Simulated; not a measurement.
## A point defect in TiO2: an electron-density study

Supercell: a = 9.16 Å, b = 9.16 Å, c = 12.27 Å, α = 90.00°, β = 90.00°, γ = 120.00°.

These are results of DFT PBE, scalar-relativistic, plane waves, PAW, not measurements.

Core electrons are frozen (PAW), so the maps are meaningful between the atoms, not at the nuclei.

### 1. The defect

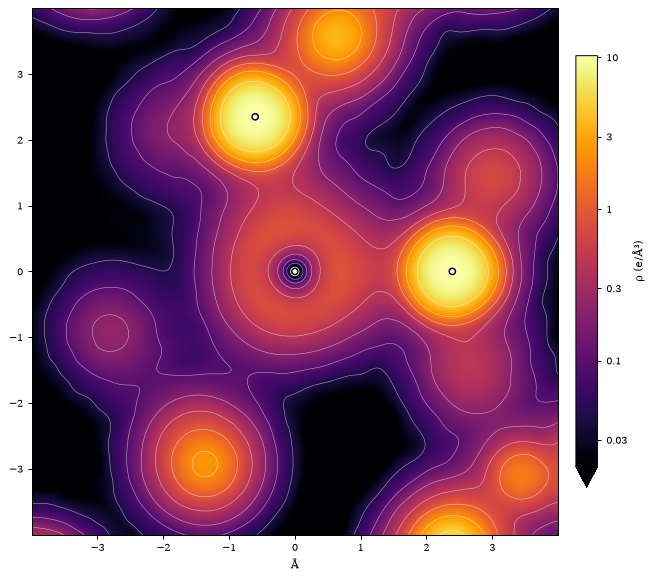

A point defect in TiO2, in a 54-site supercell (relaxed): valence pseudo-density, on a plane through the defect site (centre) and two of its neighbours; periodic copies of the defect may show near the edges. Circles mark nuclei.

Host space group P3_121; k mesh 3×3×1, Gaussian smearing of 0.05 eV; spin-polarised. Periodic copies of the defect are only 9.2 Å apart, so its states may overlap. The defect started at one place with small seeded moments; other sites and spin states weren't tried.

Which defect is it: P on an oxygen site, interstitial H or an oxygen vacancy?

Answer. P on an oxygen site: the site holds an atom whose density differs from that of its host twins. Counted by group (filled d shells left out), the cell holds 1 valence electron fewer than the perfect one.

### 2. Spin

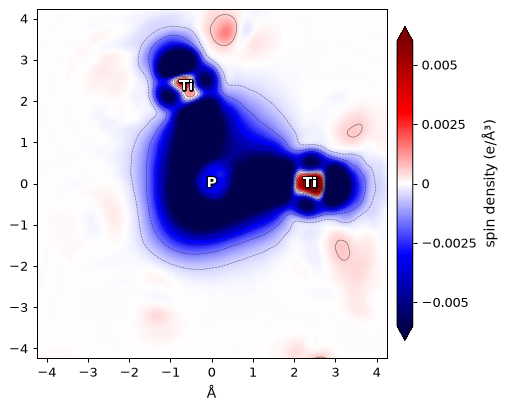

P on an oxygen site in TiO2 (54-site supercell, relaxed). Spin density (up less down): a map on a plane through the defect site (centre) and two of its neighbours; periodic copies of the defect may show near the edges.

What does the spin density show?

Answer. The supercell carries 1.0 μB.
- The unpaired spin is localised: over 95 % of it stands above the even share that like atoms far from the site hold, and about 80 % lies on the three atoms within 2.9 Å of the site, out of 54. The largest shares are on the P atom at the site (80 %).
- Shares are sums over atomic cells sized by the Bader volumes, so neighbours' cells catch the tails of the central atom's orbitals, and their own moments can be near zero or opposite.

### 3. States near the Fermi level

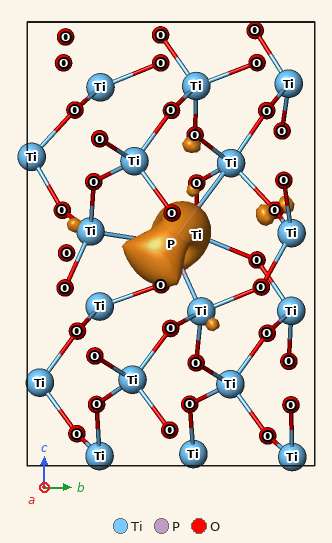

P on an oxygen site in TiO2 (54-site supercell, relaxed). Density of the Kohn–Sham states between −0.76 and −0.48 eV from the Fermi level (set midway between the highest filled and lowest empty level), scaled to one electron: orange surface at 0.04 1/Å³, in the supercell (defect at the centre) seen along the a axis.

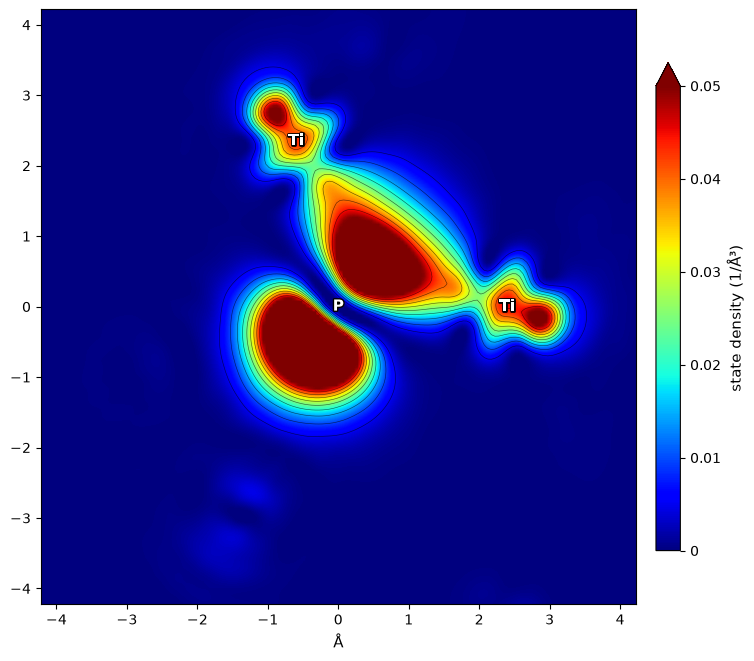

The same field as a map on a plane through the defect site (centre) and two of its neighbours; periodic copies of the defect may show near the edges.

Describe this state.

Answer. The summed density of these states is localised: over 95 % of it stands above the even share that like atoms far from the site hold, and about 75 % lies on the three atoms within 2.9 Å of the site, out of 54. The largest shares are on the P atom at the site (65 %). Shares are sums over atomic cells sized by the Bader volumes. Projected on a minimal set of atomic orbitals, a measure other than the cells, its character is P 3p (60 %), O 2p (15 %) and Ti 3d (15 %). The window holds 3 spin-orbitals, filled. The perfect supercell's gap on this k mesh is 3.9 eV (semilocal functionals narrow gaps, and a coarse mesh can miss the band edges).

### 4. Another window

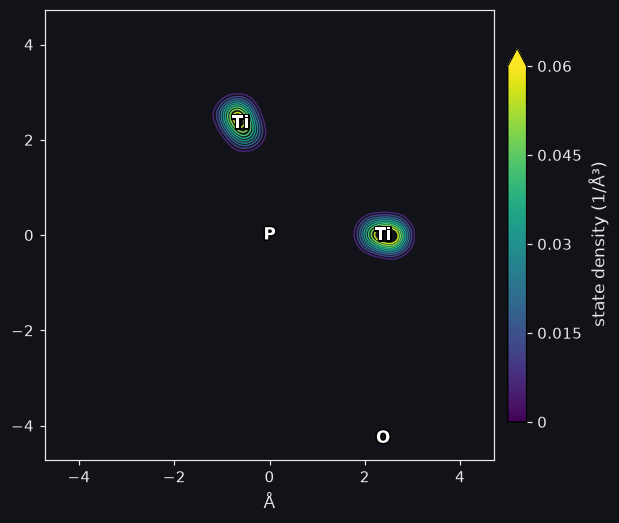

P on an oxygen site in TiO2 (54-site supercell, relaxed). Density of the Kohn–Sham states between +0.48 and +0.56 eV from the Fermi level (set midway between the highest filled and lowest empty level), scaled to one electron: a map on a plane through the defect site (centre) and two of its neighbours; periodic copies of the defect may show near the edges.

Is this a localised defect state, and where does it sit?

Answer. The state is localised: about 95 % of it stands above the even share that like atoms far from the site hold, and about 75 % lies on the three atoms within 2.9 Å of the site, out of 54. The largest shares are on the P atom at the site (60 %) and two Ti atoms 2.4 Å from the site (15 % together). Shares are sums over atomic cells sized by the Bader volumes. Projected on a minimal set of atomic orbitals, a measure other than the cells, its character is P 3p (60 %), Ti 3d (25 %) and O 2p (10 %). The window holds 1 spin-orbital, empty, all of one spin. The perfect supercell's gap on this k mesh is 3.9 eV (semilocal functionals narrow gaps, and a coarse mesh can miss the band edges).

### 5. Changing the charge

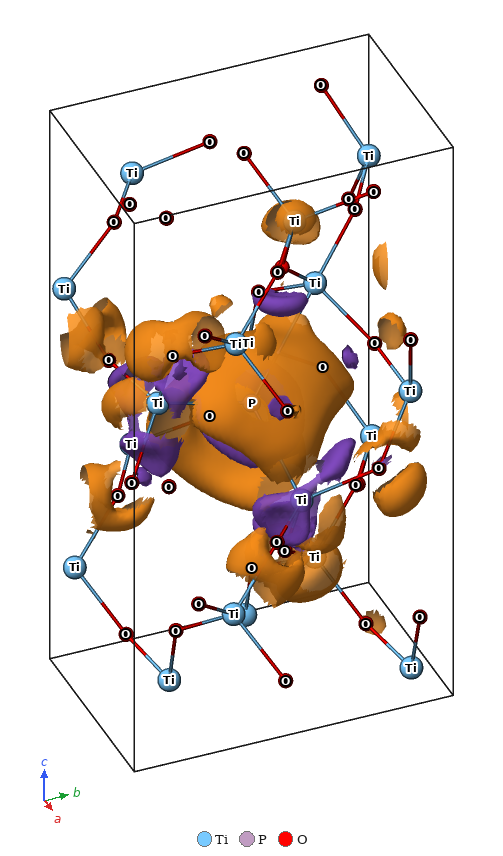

P on an oxygen site in TiO2 (54-site supercell, charge −1 at the neutral defect's positions). Change of density from the neutral defect, for each electron added, positive where density is gained: orange surfaces at +0.005 and purple ones at −0.005 1/Å³, in the supercell (defect at the centre) seen slightly off an axis (the regions close to the nuclei are left out). Cores are masked to 1.0 Å (Ti), 0.8 Å (P) and 0.6 Å (O).

Host space group P3_121; k mesh 3×3×1, Gaussian smearing of 0.05 eV; spin-polarised; the charge is compensated by a uniform background, with no correction for the cell's size. The P atom has relaxed 0.8 Å away from where it was put; distances are from its end position. Periodic copies of the defect are only 9.2 Å apart, so its states may overlap. The defect started at one place with small seeded moments; other sites and spin states weren't tried.

Where does the charge come from or go?

Answer. The map is the change of the whole density, so it holds the host's screening as well as the carrier: about 35 % of it stands above the even share that like atoms far from the site hold, and about 30 % lies on the three atoms within 2.9 Å of the site, out of 54. The largest shares are on the P atom at the site (25 %).
Shares are sums over atomic cells sized by the Bader volumes.
The moment goes from 1.0 to 0.0 μB.
The moment changes by about one μB, so the electron added is of one spin; this alone doesn't say whether it belongs to the defect or to a host band.

Cost: 5 timed runs behind this (inputs of 54 atoms) took 13 s to 11 min of wall time each (median 3.6 min), on 8 threads of Arm Neoverse V1. Launch command: `dft run input.yaml --threads 8 --pin off --max-ram 16384MiB --backend cpu --events-out ev --progress --plain --runs-dir out`. The machines were shared, so the times are rough. The program was a development build.
